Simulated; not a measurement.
## AlRu: the spin part of the Knight shift

Wanted: spin susceptibility and spin part of the Knight shift of AlRu, from the response to a Zeeman field.

Program: an electronic-structure code. Level of theory: DFT, PBE, plane-wave PAW, default files (PAW set soft_2), collinear spin, scalar-relativistic. Results are calculated unless marked as measured.

## 1. The structure

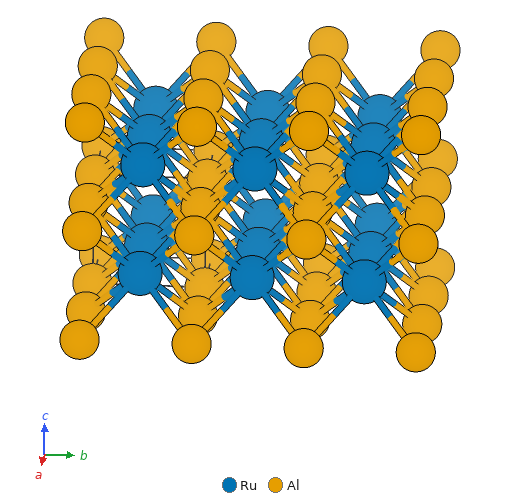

The starting structure, seen slightly off an axis (ruthenium blue, aluminium orange). 3×3×2 cells are drawn. Some periodic images of atoms are drawn too.

The cell is an entry of the Crystallography Open Database; it need not be the form that is stable at ambient conditions.

## 2. Applying a field to the spins

A field acting on the spins alone polarises the electrons at the Fermi level, and through exchange the cores. The spin density that this leaves at a nucleus gives the contact field (2μ₀/3) μB ρ_s, and its ratio to B is the isotropic contact shift K; the spin-dipolar anisotropy is not included. The field, 300 T, is far above laboratory fields so that the moment stands clear of numerical noise; it splits the spins by 35 meV, against a smearing of 50 meV. The net moment comes from states near the Fermi level, so the mesh must be dense.

The input, input.yaml:

```yaml
crystal:
  lattice:
    - [2.9916, 0.0, 0.0]
    - [0.0, 2.9916, 0.0]
    - [0.0, 0.0, 2.9916]
  atoms:
    - { symbol: Ru, position: [0.5, 0.5, 0.5] }
    - { symbol: Al, position: [0.0, 0.0, 0.0] }
kpoints:
  mp_grid: { grid: [18, 18, 18] }
scf:
  lower_state_search: "off"
  occupations: { method: fermi_dirac, width: 0.05 }
  convergence: { dr2_threshold: 1.0e-10 }
hamiltonian:
  xc: pbe
output:
  efg:
    contact_densities: true
    quadrupole_moments_barn: { Ru: 0.079, Al: 0.1466 }
  forces: true
  dos: { de: 0.02 }
  write_density: true
  write_potential: true
  elf: true
  volumetric_format: npy
magnetization:
  spin_polarized: true
  magnetic_field: 300
```

The run is started by

```sh
$ dft run input.yaml --threads 2 --pin off --max-ram 4096MiB --backend cpu --events-out ev --progress --plain --runs-dir out
```

Numbers of over 12 decimals in the logs are rounded to 6 here.

Log:

```text
[a pick of lines, long numbers rounded; other set-up, energy and force rows are left out]
Functional definition: PBE
Basis set: ecut = 420 eV, 485 PW (Γ), exchange–correlation on 40×40×40 points (8 copies of the dense FFT grid, shifted against one another)
Symmetry: 48 space group operations
k-points: 220 of 5832
SCF iter   1: F=—  HF=-6418.372543 eV  |F-HF|=—  |Δ(HF+E_count)|=         —  Δρ=5.67e-2 (↑5.55e-2 ↓5.67e-2)  dr2=3.97e0  dr2_m=1.92e-4  M=0.025 μB ∫|m|=0.025 μB  β_m=1.00  ethr=3.10e-3  ⟨swp⟩=5.2  Hψ=34973  notcnv=0  defer=113
preconditioner: auto → none  [metal: Δε(μ)=0.008 eV  Ē_g=10.782 eV  σ=0.050 eV  W_gap=0.04  n_scr=6 (ndim 8)  ℏωp=23.8 eV  f_vac=0.000  D(μ)=1.46/eV (n_scr^D=18)  sad-step TF]
SCF iter   2: F=—  HF=-6416.666201 eV  |F-HF|=—  |Δ(HF+E_count)|=    1.71e0  Δρ=6.92e-2 (↑3.41e-2 ↓6.92e-2)  dr2=8.86e-1  dr2_m=5.57e-1  M=1.420 μB ∫|m|=1.420 μB  ethr=3.10e-3  ⟨swp⟩=2.9  Hψ=16045  notcnv=0  defer=752
SCF iter   3: F=—  HF=-6417.550574 eV  |F-HF|=—  |Δ(HF+E_count)|=         —  Δρ=5.03e-2 (↑5.03e-2 ↓2.27e-2)  dr2=9.02e-1  dr2_m=1.73e-1  M=0.541 μB ∫|m|=0.569 μB  β_m=0.30  ethr=3.10e-3  ⟨swp⟩=1.1  Hψ=6332  notcnv=0  defer=752
SCF iter   4: F=—  HF=-6417.419349 eV  |F-HF|=—  |Δ(HF+E_count)|=   1.31e-1  Δρ=2.67e-2 (↑2.21e-2 ↓2.67e-2)  dr2=1.03e-1  dr2_m=1.09e-1  M=0.460 μB ∫|m|=0.488 μB  β_m=0.30  ethr=3.10e-3  ⟨swp⟩=2.3  Hψ=11329  notcnv=0  defer=750
SCF iter   5: F=—  HF=-6417.429775 eV  |F-HF|=—  |Δ(HF+E_count)|=   1.04e-2  Δρ=1.96e-2 (↑1.96e-2 ↓1.80e-2)  dr2=3.83e-2  dr2_m=6.85e-2  M=0.409 μB ∫|m|=0.438 μB  β_m=0.30  ethr=5.42e-4  ⟨swp⟩=2.0  Hψ=11861  notcnv=0  defer=750
SCF iter   6: F=—  HF=-6417.436296 eV  |F-HF|=—  |Δ(HF+E_count)|=   6.52e-3  Δρ=1.36e-2 (↑1.33e-2 ↓1.36e-2)  dr2=2.08e-4  dr2_m=4.43e-2  M=0.361 μB ∫|m|=0.390 μB  β_m=0.30  ethr=2.02e-4  ⟨swp⟩=2.2  Hψ=9617  notcnv=0  defer=750
SCF iter   7: F=—  HF=-6417.447513 eV  |F-HF|=—  |Δ(HF+E_count)|=   1.12e-2  Δρ=1.11e-2 (↑1.10e-2 ↓1.11e-2)  dr2=6.96e-5  dr2_m=3.00e-2  M=0.321 μB ∫|m|=0.348 μB  β_m=0.30  ethr=1.09e-6  ⟨swp⟩=2.1  Hψ=9836  notcnv=0  defer=750
SCF iter   8: F=—  HF=-6417.454949 eV  |F-HF|=—  |Δ(HF+E_count)|=   7.44e-3  Δρ=9.22e-3 (↑9.17e-3 ↓9.22e-3)  dr2=2.63e-6  dr2_m=2.08e-2  M=0.286 μB ∫|m|=0.312 μB  β_m=0.30  ethr=3.66e-7  ⟨swp⟩=2.0  Hψ=10180  notcnv=0  defer=750
SCF iter   9: F=—  HF=-6417.460004 eV  |F-HF|=—  |Δ(HF+E_count)|=   5.05e-3  Δρ=7.76e-3 (↑7.76e-3 ↓7.72e-3)  dr2=1.39e-6  dr2_m=1.47e-2  M=0.255 μB ∫|m|=0.280 μB  β_m=0.30  ethr=1.38e-8  ⟨swp⟩=3.4  Hψ=13995  notcnv=0  defer=750
SCF iter  10: F=—  HF=-6417.463526 eV  |F-HF|=—  |Δ(HF+E_count)|=   3.52e-3  Δρ=6.58e-3 (↑6.58e-3 ↓6.57e-3)  dr2=5.66e-7  dr2_m=1.06e-2  M=0.229 μB ∫|m|=0.251 μB  β_m=0.39  ethr=7.29e-9  ⟨swp⟩=3.4  Hψ=14175  notcnv=0  defer=750
SCF iter  11: F=—  HF=-6417.471190 eV  |F-HF|=—  |Δ(HF+E_count)|=   7.66e-3  Δρ=3.16e-3 (↑3.16e-3 ↓2.99e-3)  dr2=1.39e-5  dr2_m=2.32e-3  M=0.137 μB ∫|m|=0.151 μB  β_m=0.82  ethr=2.98e-9  ⟨swp⟩=3.7  Hψ=16359  notcnv=0  defer=750
SCF iter  12: F=—  HF=-6417.473676 eV  |F-HF|=—  |Δ(HF+E_count)|=   2.49e-3  Δρ=7.85e-4 (↑5.80e-4 ↓7.85e-4)  dr2=6.07e-4  dr2_m=1.55e-5  M=0.055 μB ∫|m|=0.056 μB  β_m=0.65  ethr=2.98e-9  ⟨swp⟩=4.2  Hψ=16922  notcnv=0  defer=750
SCF iter  13: F=—  HF=-6417.473568 eV  |F-HF|=—  |Δ(HF+E_count)|=   1.08e-4  Δρ=6.02e-4 (↑6.02e-4 ↓3.49e-4)  dr2=1.87e-4  dr2_m=2.87e-5  M=0.056 μB ∫|m|=0.058 μB  β_m=0.57  ethr=2.98e-9  ⟨swp⟩=3.0  Hψ=14915  notcnv=0  defer=750
SCF iter  14: F=—  HF=-6417.473572 eV  |F-HF|=—  |Δ(HF+E_count)|=   4.06e-6  Δρ=2.39e-4 (↑2.39e-4 ↓1.45e-4)  dr2=3.24e-5  dr2_m=4.17e-6  M=0.053 μB ∫|m|=0.054 μB  β_m=0.78  ethr=2.98e-9  ⟨swp⟩=3.3  Hψ=12529  notcnv=0  defer=750
SCF iter  15: F=—  HF=-6417.473566 eV  |F-HF|=—  |Δ(HF+E_count)|=   6.03e-6  Δρ=4.79e-5 (↑4.79e-5 ↓2.78e-5)  dr2=1.22e-6  dr2_m=1.72e-7  M=0.052 μB ∫|m|=0.052 μB  β_m=0.89  ethr=2.98e-9  ⟨swp⟩=2.5  Hψ=11146  notcnv=0  defer=750
SCF iter  16: F=—  HF=-6417.473566 eV  |F-HF|=—  |Δ(HF+E_count)|=   2.75e-8  Δρ=5.43e-6 (↑5.43e-6 ↓2.80e-6)  dr2=1.61e-8  dr2_m=1.99e-9  M=0.051 μB ∫|m|=0.052 μB  β_m=0.95  ethr=2.98e-9  ⟨swp⟩=2.2  Hψ=9828  notcnv=0  defer=750
SCF iter  17: F=—  HF=-6417.473566 eV  |F-HF|=—  |Δ(HF+E_count)|=   1.49e-9  Δρ=4.16e-7 (↑4.16e-7 ↓2.73e-7)  dr2=8.05e-11  dr2_m=1.16e-11  M=0.051 μB ∫|m|=0.052 μB  β_m=0.95  ethr=8.47e-11  ⟨swp⟩=1.6  Hψ=7529  notcnv=0  defer=750
SCF iter  18: F=-6417.473566 eV  HF=-6417.473566 eV  |F-HF|=9.09e-13  |Δ(HF+E_count)|=  6.37e-12  Δρ=4.15e-8 (↑4.15e-8 ↓2.41e-8)  dr2=6.00e-13  dr2_m=1.07e-13  M=0.051 μB ∫|m|=0.052 μB  ethr=1.00e-12  ⟨swp⟩=8.4  Hψ=36019  notcnv=0
SCF converged after 18 iterations
Magnetization: 0.0514 μB (9.5257 up, 9.4743 down)
Absolute magnetization: 0.0518 μB (∫|ρ↑−ρ↓|, with the PAW one-centre terms)
Per-site moments (μB) at R_I (Å): [(0.043802, 1.068706), (0.00063368, 1.068706)]
Free energy (F): -6417.473566 eV
Fermi energy:    16.111797 eV
--- Forces (eV/Å), atoms counted from 1 ---
--- PAW observables at the nuclei: V_zz in 10²¹ V/m², potentials from the cell's mean, atoms counted from 1 ---
  atom   1  Ru V_zz =    -0.000000   η = 0.0000   by run symmetry: forbidden   C_q = -0.0000 MHz
            electrostatic potential = -6799.287376 V   contact ρ = 719473.144736 e/Å³   contact ρ_s (e/Å³): all electrons -0.077961, valence +0.140109
  atom   2  Al V_zz =    +0.000000   η = 0.0000   by run symmetry: forbidden   C_q = +0.0000 MHz
            electrostatic potential = -1239.558446 V   contact ρ = 10083.313209 e/Å³   contact ρ_s (e/Å³): all electrons -0.020235, valence -0.020381
--- Band table (eV; the first three rows and the last of 440) ---
  k-point 0 ↑: bands = ["-55.7176", "-25.6697", "-25.6697", "-25.6697", "6.4350", "12.5219", "12.5219", "16.2532", "16.2532", "16.2532", "22.1770", "22.1770", "22.1770", "27.0271", "27.0271", "31.2112"]
  k-point 1 ↑: bands = ["-55.7172", "-25.6761", "-25.6692", "-25.6692", "6.4942", "12.5429", "12.5433", "16.1777", "16.1777", "16.2606", "21.8707", "22.2973", "22.2973", "26.8913", "27.2754", "31.3956"]
  k-point 2 ↑: bands = ["-55.7158", "-25.6945", "-25.6676", "-25.6676", "6.6704", "12.5975", "12.6041", "15.9730", "15.9730", "16.2818", "21.1481", "22.6365", "22.6365", "26.5182", "27.8036", "31.9719"]
  k-point 219 ↓: bands = ["-55.6042", "-25.7607", "-25.7607", "-25.7607", "11.5151", "11.5151", "11.5151", "17.7716", "17.7716", "18.7185", "20.2684", "20.2684", "20.2684", "24.6763", "24.6763", "24.6763"]
```

Wall time 18 s (2 threads of Arm Neoverse N1, shared host); peak memory 0.44 GiB; 34 s of CPU time.

The moment is 0.0514 μB a cell, a spin susceptibility of 47.8 × 10⁻⁶ emu per mole of atoms. With 7.769 T for 1 e/Å³:

| site | nucleus | contact shift (ppm) | from valence states | rest (mostly cores) |
| --- | --- | --- | --- | --- |
| Ru | 99Ru | -2020 | 3630 | -5650 |
| Al | 27Al | -524 | -528 | 3.8 |

The split depends on the files: semicore shells that they treat as valence count in the first part.

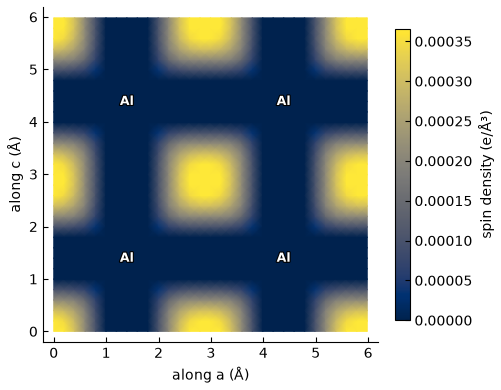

Spin density in the ac plane at fractional y = 0.000, with atoms of Al within 0.2 Å of it. The map starts off the cell's origin, so that atoms lie inside it.

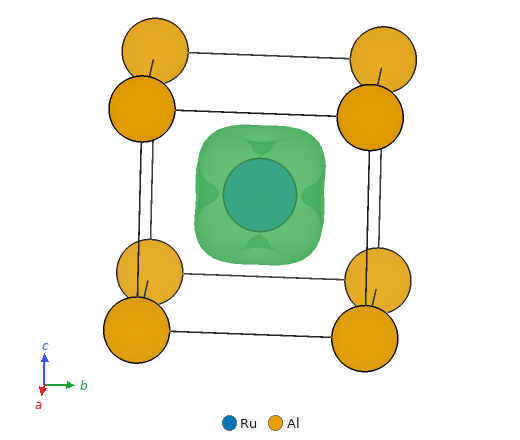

Surface of spin density = 0.0039 e/Å³, which holds about 70 % of the integral of its size.

## 3. Is the response linear?

The shift is a ratio that holds only while the moment grows in step with the field, so the field is doubled.

input.yaml: that of step 2 with these lines changed.

```diff
@@ -21,9 +21,4 @@
   forces: true
-  dos: { de: 0.02 }
-  write_density: true
-  write_potential: true
-  elf: true
-  volumetric_format: npy
 magnetization:
   spin_polarized: true
-  magnetic_field: 300
+  magnetic_field: 600
```

Log:

```text
[a pick of lines, long numbers rounded; other set-up, energy and force rows are left out]
[...]
Basis set: ecut = 420 eV, 485 PW (Γ), exchange–correlation on 40×40×40 points (8 copies of the dense FFT grid, shifted against one another)
[... 1 set-up line as in the run before ...]
k-points: 220 of 5832
[...]
SCF converged after 18 iterations
Magnetization: 0.1052 μB (9.5526 up, 9.4474 down)
Absolute magnetization: 0.1062 μB (∫|ρ↑−ρ↓|, with the PAW one-centre terms)
Per-site moments (μB) at R_I (Å): [(0.089848, 1.068706), (0.00123194, 1.068706)]
Free energy (F): -6417.474920 eV
Fermi energy:    16.114393 eV
--- Forces (eV/Å), atoms counted from 1 ---
[...]
atom   1  Ru V_zz =    +0.000000   η = 0.0000   by run symmetry: forbidden   C_q = +0.0000 MHz
[...]
atom   2  Al V_zz =    +0.000000   η = 0.0000   by run symmetry: forbidden   C_q = +0.0000 MHz
[...]
```

Wall time 15 s (2 threads); peak memory 0.43 GiB; 28 s of CPU time.

The moment goes from 0.0514 to 0.105 μB, a factor of 2.05, and the shift of Ru from -2020 to -2080 ppm. The response is not linear at these fields: Al moves by -16 ppm, so the values depend on the field used.

## 4. How settled the numbers are

Each row names what differs in the settings from the first run, the PAW files staying the same unless named (PBE, default files (PAW set soft_2), mesh 18×18×18, fermi dirac smearing of 0.05 eV, cutoff 420 eV, 300 T). Shifts in ppm; times on 2 threads of Arm Neoverse N1, shared host.

| run | time | χ_s (10⁻⁶ emu/mol) | Ru | Al |
| --- | --- | --- | --- | --- |
| first run | 18 s | 47.8 | -2020 | -524 |
| fermi dirac 0.1 eV | 16 s | 49.1 | -1740 | -535 |
| mesh 9×9×9 | 4.8 s | 73.7 | -2770 | -855 |
| JTH files, cutoff 1800 eV | 2 min | 47.8 | -2100 | -515 |
| mesh 6×6×6 | 3.4 s | 156 | -2100 | -2410 |
| volume × 0.960 | 18 s | 41.4 | -1590 | -416 |

## 5. Summary of results

```yaml
99ru_contact_shift: -2020 ppm
27al_contact_shift: -524 ppm
spin_susceptibility: 47.8 × 10⁻⁶ emu per mole of atoms
```

The spin part of the Knight shift is -2020 ppm on Ru and -524 ppm on Al in the first run. For its size, with shifts under 60 ppm counted as 60, Al moves most with the settings. Widening the smearing to 0.1 eV changes the shift of Al by -11 ppm. No row of the table has a finer mesh on this cell, so the value may still hold a sampling error; the coarser mesh 9×9×9 differs by -331 ppm on Al. Other files change the shift of Al by +9 ppm (JTH files, with their own cutoff). Over the rows of this table on the first cell the shift spans -2770 to -1740 ppm on Ru and -2410 to -515 ppm on Al. On Ru the cores give a negative part that outweighs the valence part, as is usual where d states carry the induced moment. 1 further run of this session (failed, refused or on trial settings) is not shown. The orbital shift is left out; on d- and f-block metals such as Ru it can be large.

[Logs are printed without paths, hosts, clocks, repeated set-up lines and the standing remarks that a program may print on its own settings, such as how far it seeks lower states.]

[Hosts, paths, dates, database ids (printed as entryN), source tags and the programs' standing remarks are cut or masked in the printed files.]
